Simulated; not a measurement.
# CH6OSeSi: a spread of methods and bases

How do the results and run time of CH6OSeSi respond when the settings are drawn wide?

Program: an electronic-structure code, Gaussian basis. Level of theory: the settings change from run to run. These are calculated values, not measurements.

## 1. The molecule

The geometry comes from an earlier relaxation with PBE0-D4 in a triple-zeta def2 set; it is a stationary point, not always the lowest conformer.

SMILES `CO[SiH2][SeH]`, 10 atoms, charge 0, spin multiplicity 1.

Atoms are counted from 1 here; the program's logs count them from 0.

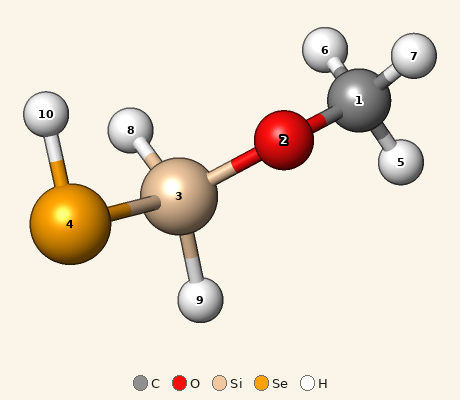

The structure; carbon grey, oxygen red, silicon light orange, selenium orange, hydrogen white; atoms are numbered from 1 in the order of the file.

## 2. B3LYP5/STO-3G

This run has charge +1, multiplicity 2, density fitting with cc-pVTZ-jkfit.

in.yaml reads:

```yaml
crystal:
  periodic: [false, false, false]
  atoms:
    - {symbol: C, position_ang: [0.459479, 1.568173, 0.455758]}
    - {symbol: O, position_ang: [0.708362, 0.213620, 0.148829]}
    - {symbol: Si, position_ang: [-0.400271, -0.737659, -0.594115]}
    - {symbol: Se, position_ang: [0.296759, -2.888671, -0.578070]}
    - {symbol: H, position_ang: [0.431134, 2.182858, -0.450613]}
    - {symbol: H, position_ang: [-0.487822, 1.693410, 0.993273]}
    - {symbol: H, position_ang: [1.269786, 1.925985, 1.092508]}
    - {symbol: H, position_ang: [-1.706947, -0.591166, 0.101035]}
    - {symbol: H, position_ang: [-0.551887, -0.390809, -2.031487]}
    - {symbol: H, position_ang: [0.064408, -3.026842, 0.865782]}
basis:
  gaussian: {orbitals: STO-3G, fitting: {mean_field: cc-pVTZ-jkfit}}
total_charge: 1
magnetization: {spin_polarized: true, initial_magnetization: 1}
hamiltonian: {xc: {name: B3LYP5}}
output: {forces: true}
```

The run is started by

```bash
dft run in.yaml --threads 4 --pin off --events-out ev --progress --plain --max-ram 10444MiB
```

The log of the run (excerpt; [...] marks lines left out):

```text
Functional definition: B3LYP5
  name "B3LYP5"
  cite "Stephens, Devlin, Chabalowski & Frisch, J. Phys. Chem. 98, 11623 (1994) doi:10.1021/j100096a001"
  cite "Becke, Phys. Rev. A 38, 3098 (1988) doi:10.1103/PhysRevA.38.3098"
  cite "Lee, Yang & Parr, Phys. Rev. B 37, 785 (1988) doi:10.1103/PhysRevB.37.785"
  cite "Vosko, Wilk & Nusair, Can. J. Phys. 58, 1200 (1980) doi:10.1139/p80-159"
[...]
666 factors; integrals over basis functions are off by at most 1.8e-2 eV
[...]
mean field -75537.01319107 eV, -2775.9340339455 hartree, gradient 2.6e-5 eV, S^2 0.753152; 2 other end points of the search recorded, 0 dependent functions left out
[...]
reference -75537.01340045 eV, -2775.9340416397 hartree; 34, 33 occupied and 9, 10 virtual orbitals, 666 factors
Total energy: -75537.01340045 eV, -2775.9340416397 hartree
Atom 0 at     0.459479     1.568173     0.455758 Å, force    -0.294847     1.336823     0.573619 eV/Å
Atom 1 at     0.708362     0.213620     0.148829 Å, force     2.858633    -0.453404     0.864871 eV/Å
Atom 2 at    -0.400271    -0.737659    -0.594115 Å, force    -3.568179    -0.465502    -2.602413 eV/Å
Atom 3 at     0.296759    -2.888671    -0.578070 Å, force     0.295385    -0.788364     0.126714 eV/Å
Atom 4 at     0.431134     2.182858    -0.450613 Å, force    -0.111009     0.408159    -0.732440 eV/Å
Atom 5 at    -0.487822     1.693410     0.993273 Å, force    -0.672534     0.172545     0.333119 eV/Å
Atom 6 at     1.269786     1.925985     1.092508 Å, force     0.582336     0.246371     0.467822 eV/Å
Atom 7 at    -1.706947    -0.591166     0.101035 Å, force     0.619726    -0.232291    -0.145763 eV/Å
Atom 8 at    -0.551887    -0.390809    -2.031487 Å, force     0.233523    -0.008609     0.804559 eV/Å
Atom 9 at     0.064408    -3.026842     0.865782 Å, force     0.056966    -0.215729     0.309911 eV/Å
Dipole moment:    -0.320717     0.696273     0.301068 e Å
```

It took 1.2 s on 4 threads of Arm Neoverse V1, shared host.

Largest force 4.441 eV/Å, ⟨S²⟩ 0.753.

## 3. CAM-B3LYP/aug-cc-pVTZ

Set apart from the defaults: a grid of angular degree 47, D3(BJ) with three-body dispersion.

in.yaml, as its differences from that of step 2:

```diff
@@ -14,6 +14,4 @@
 basis:
-  gaussian: {orbitals: STO-3G, fitting: {mean_field: cc-pVTZ-jkfit}}
-total_charge: 1
-magnetization: {spin_polarized: true, initial_magnetization: 1}
-hamiltonian: {xc: {name: B3LYP5}}
+  gaussian: {orbitals: aug-cc-pVTZ, final_grid: {core_spheres: 20, valence_spheres: 16, degree: 47}}
+hamiltonian: {xc: {name: CAM-B3LYP}, dispersion: d3bjatm}
 output: {forces: true}
```

Same command.

The log of the run (excerpt; [...] marks lines left out):

```text
Functional definition: CAM-B3LYP
  name "CAM-B3LYP"
  cite "Yanai, Tew & Handy, Chem. Phys. Lett. 393, 51 (2004) doi:10.1016/j.cplett.2004.06.011"
  cite "Iikura, Tsuneda, Yanai & Hirao, J. Chem. Phys. 115, 3540 (2001) doi:10.1063/1.1383587"
  cite "Becke, Phys. Rev. A 38, 3098 (1988) doi:10.1103/PhysRevA.38.3098"
  cite "Lee, Yang & Parr, Phys. Rev. B 37, 785 (1988) doi:10.1103/PhysRevB.37.785"
  cite "Vosko, Wilk & Nusair, Can. J. Phys. 58, 1200 (1980) doi:10.1139/p80-159"
[...]
  # Exact exchange under (alpha + beta erf(omega r))/r, Becke's under what is left of 1/r.
[...]
1620 factors; their error is unknown
568 factors; integrals over basis functions are off by at most 2.9e-5 eV
[...]
mean field -76415.62390728 eV, -2808.2223822225 hartree, gradient 6.0e-5 eV, S^2 0.000000; 0 other end points of the search recorded, 0 dependent functions left out
[...]
Atom 0 at     0.459479     1.568173     0.455758 Å, force     0.014000     0.263634     0.084304 eV/Å
Atom 1 at     0.708362     0.213620     0.148829 Å, force     0.058818     0.001362     0.031394 eV/Å
Atom 2 at    -0.400271    -0.737659    -0.594115 Å, force    -0.214312    -0.057532    -0.163180 eV/Å
Atom 3 at     0.296759    -2.888671    -0.578070 Å, force    -0.004985    -0.053559     0.111139 eV/Å
Atom 4 at     0.431134     2.182858    -0.450613 Å, force     0.007383    -0.068920     0.081136 eV/Å
Atom 5 at    -0.487822     1.693410     0.993273 Å, force     0.093469    -0.028188    -0.051360 eV/Å
Atom 6 at     1.269786     1.925985     1.092508 Å, force    -0.086677    -0.033043    -0.067213 eV/Å
Atom 7 at    -1.706947    -0.591166     0.101035 Å, force     0.096074    -0.003568    -0.045458 eV/Å
Atom 8 at    -0.551887    -0.390809    -2.031487 Å, force     0.010607     0.000222     0.101065 eV/Å
Atom 9 at     0.064408    -3.026842     0.865782 Å, force     0.025623    -0.020409    -0.081827 eV/Å
Dipole moment:    -0.160410     0.348244     0.138580 e Å
```

It took 16 s on 4 threads of Arm Neoverse V1, shared host; peak memory 1.8 GiB.

Largest force 0.277 eV/Å, dipole 1.96 D.

## 4. BLYP/def2-TZVP

This run has D3(BJ) with three-body dispersion, high accuracy, the search for lower states set to off.

in.yaml, as its differences from that of step 3:

```diff
@@ -14,4 +14,6 @@
 basis:
-  gaussian: {orbitals: aug-cc-pVTZ, final_grid: {core_spheres: 20, valence_spheres: 16, degree: 47}}
-hamiltonian: {xc: {name: CAM-B3LYP}, dispersion: d3bjatm}
+  gaussian: {orbitals: def2-TZVP}
+hamiltonian: {xc: {name: BLYP}, dispersion: d3bjatm}
+accuracy: high
+scf: {lower_state_search: off}
 output: {forces: true}
```

Launched as before.

The log of the run (excerpt; [...] marks lines left out):

```text
Functional definition: BLYP
  name "BLYP"
  cite "Becke, Phys. Rev. A 38, 3098 (1988) doi:10.1103/PhysRevA.38.3098"
  cite "Lee, Yang & Parr, Phys. Rev. B 37, 785 (1988) doi:10.1103/PhysRevB.37.785"
[...]
3276 factors; integrals over basis functions are off by at most 2.7e-8 eV
[...]
mean field -76411.91545057 eV, -2808.0860989518 hartree, gradient 1.8e-8 eV, S^2 0.000000; 0 other end points of the search recorded, 0 dependent functions left out
[...]
reference -76411.91551193 eV, -2808.0861012067 hartree; 34, 34 occupied and 149, 149 virtual orbitals, 3276 factors
Total energy: -76412.37459632 eV, -2808.1029722468 hartree
Atom 0 at     0.459479     1.568173     0.455758 Å, force    -0.051584     0.597578     0.164724 eV/Å
Atom 1 at     0.708362     0.213620     0.148829 Å, force     0.502986    -0.416422     0.081229 eV/Å
Atom 2 at    -0.400271    -0.737659    -0.594115 Å, force    -0.463976    -0.056980    -0.252879 eV/Å
Atom 3 at     0.296759    -2.888671    -0.578070 Å, force     0.178566    -0.381827    -0.311032 eV/Å
Atom 4 at     0.431134     2.182858    -0.450613 Å, force    -0.010073     0.136621    -0.159587 eV/Å
Atom 5 at    -0.487822     1.693410     0.993273 Å, force    -0.171089     0.049306     0.101037 eV/Å
Atom 6 at     1.269786     1.925985     1.092508 Å, force     0.139115     0.085003     0.115807 eV/Å
Atom 7 at    -1.706947    -0.591166     0.101035 Å, force    -0.066331     0.019021     0.024174 eV/Å
Atom 8 at    -0.551887    -0.390809    -2.031487 Å, force    -0.012355     0.011489    -0.072208 eV/Å
Atom 9 at     0.064408    -3.026842     0.865782 Å, force    -0.045260    -0.043789     0.308735 eV/Å
Dipole moment:    -0.123969     0.313971     0.140104 e Å
Checks for a lower state left out: stability, starts, cluster_reference, orbital_swaps, neighbouring_geometries, increment
```

Wall time 7.5 s (4 threads of Arm Neoverse V1, shared host); peak memory 0.63 GiB.

Largest force 0.658 eV/Å, dipole 1.76 D.

## 5. PBEsol/def2-mTZVP

This run has charge +1, multiplicity 2.

in.yaml, as its differences from that of step 4:

```diff
@@ -14,6 +14,5 @@
 basis:
-  gaussian: {orbitals: def2-TZVP}
-hamiltonian: {xc: {name: BLYP}, dispersion: d3bjatm}
-accuracy: high
-scf: {lower_state_search: off}
-output: {forces: true}
+  gaussian: {orbitals: def2-mTZVP}
+total_charge: 1
+magnetization: {spin_polarized: true, initial_magnetization: 1}
+hamiltonian: {xc: {name: PBEsol}}
```

Launched as before.

The log of the run:

```text
Functional definition: PBEsol
  name "PBEsol"
  cite "Perdew et al., Phys. Rev. Lett. 100, 136406 (2008) doi:10.1103/PhysRevLett.100.136406"
  cite "Perdew, Burke & Ernzerhof, Phys. Rev. Lett. 77, 3865 (1996) doi:10.1103/PhysRevLett.77.3865"
  parent pbesol
  exchange = pbesol_x
  correlation = pbesol_c
1184 factors; their error is unknown
mean field evaluation 1: about -76296.1045 eV, gradient 6.6e1 eV
mean field evaluation 2: about -76042.5043 eV, gradient 1.8e2 eV
mean field evaluation 4: about -76305.0407 eV, gradient 4.3e1 eV
mean field evaluation 8: about -76313.8277 eV, gradient 8.5e0 eV
mean field evaluation 16: about -76314.3152 eV, gradient 2.5e-1 eV
mean field evaluation 32: about -76314.2507 eV, gradient 9.4e-1 eV
mean field -76314.31551047 eV, -2804.4993673088 hartree, gradient 2.1e-5 eV, S^2 0.751729; 5 other end points of the search recorded, 0 dependent functions left out
reference -76314.31555401 eV, -2804.4993689088 hartree; 34, 33 occupied and 85, 86 virtual orbitals, 1184 factors
Total energy: -76314.31555401 eV, -2804.4993689088 hartree
```

Wall time 4.7 s (4 threads of Arm Neoverse V1, shared host).

⟨S²⟩ 0.752.

## 6. CAM-B3LYP/def2-TZVPP

Options: atoms shaken by 0.03 Å, a point charge of 2.00 e beside it, the search for lower states set to off.

in.yaml reads:

```yaml
crystal:
  periodic: [false, false, false]
  atoms:
    - {symbol: C, position_ang: [0.474290, 1.564355, 0.447933]}
    - {symbol: O, position_ang: [0.655742, 0.284938, 0.101379]}
    - {symbol: Si, position_ang: [-0.370552, -0.703758, -0.572391]}
    - {symbol: Se, position_ang: [0.297638, -2.869977, -0.595170]}
    - {symbol: H, position_ang: [0.442259, 2.190580, -0.500717]}
    - {symbol: H, position_ang: [-0.511055, 1.659921, 0.957226]}
    - {symbol: H, position_ang: [1.301067, 1.914689, 1.090821]}
    - {symbol: H, position_ang: [-1.709444, -0.597018, 0.082920]}
    - {symbol: H, position_ang: [-0.501388, -0.378764, -2.050155]}
    - {symbol: H, position_ang: [0.051205, -3.034632, 0.849352]}
basis:
  gaussian: {orbitals: def2-TZVPP, point_charges: [{charge: 2.00, position_ang: [4.354, -0.973, -0.519]}]}
hamiltonian: {xc: {name: CAM-B3LYP}}
scf: {lower_state_search: off}
```

Same command.

The log of the run (excerpt; [...] marks lines left out):

```text
Functional definition: CAM-B3LYP
  name "CAM-B3LYP"
  cite "Yanai, Tew & Handy, Chem. Phys. Lett. 393, 51 (2004) doi:10.1016/j.cplett.2004.06.011"
  cite "Iikura, Tsuneda, Yanai & Hirao, J. Chem. Phys. 115, 3540 (2001) doi:10.1063/1.1383587"
  cite "Becke, Phys. Rev. A 38, 3098 (1988) doi:10.1103/PhysRevA.38.3098"
  cite "Lee, Yang & Parr, Phys. Rev. B 37, 785 (1988) doi:10.1103/PhysRevB.37.785"
  cite "Vosko, Wilk & Nusair, Can. J. Phys. 58, 1200 (1980) doi:10.1139/p80-159"
[...]
  # Exact exchange under (alpha + beta erf(omega r))/r, Becke's under what is left of 1/r.
[...]
1385 factors; their error is unknown
326 factors; integrals over basis functions are off by at most 1.1e-5 eV
[...]
mean field -76415.26394120 eV, -2808.2091537128 hartree, gradient 4.1e-6 eV, S^2 0.000000; 0 other end points of the search recorded, 0 dependent functions left out
reference -76415.26408045 eV, -2808.2091588303 hartree; 34, 34 occupied and 202, 202 virtual orbitals, 1385 factors
Total energy: -76415.26408045 eV, -2808.2091588303 hartree
Checks for a lower state left out: stability, starts, cluster_reference, orbital_swaps, neighbouring_geometries, increment
```

Wall time 2 s (4 threads of Arm Neoverse V1, shared host); peak memory 0.56 GiB.

[end of part 1 of 2]
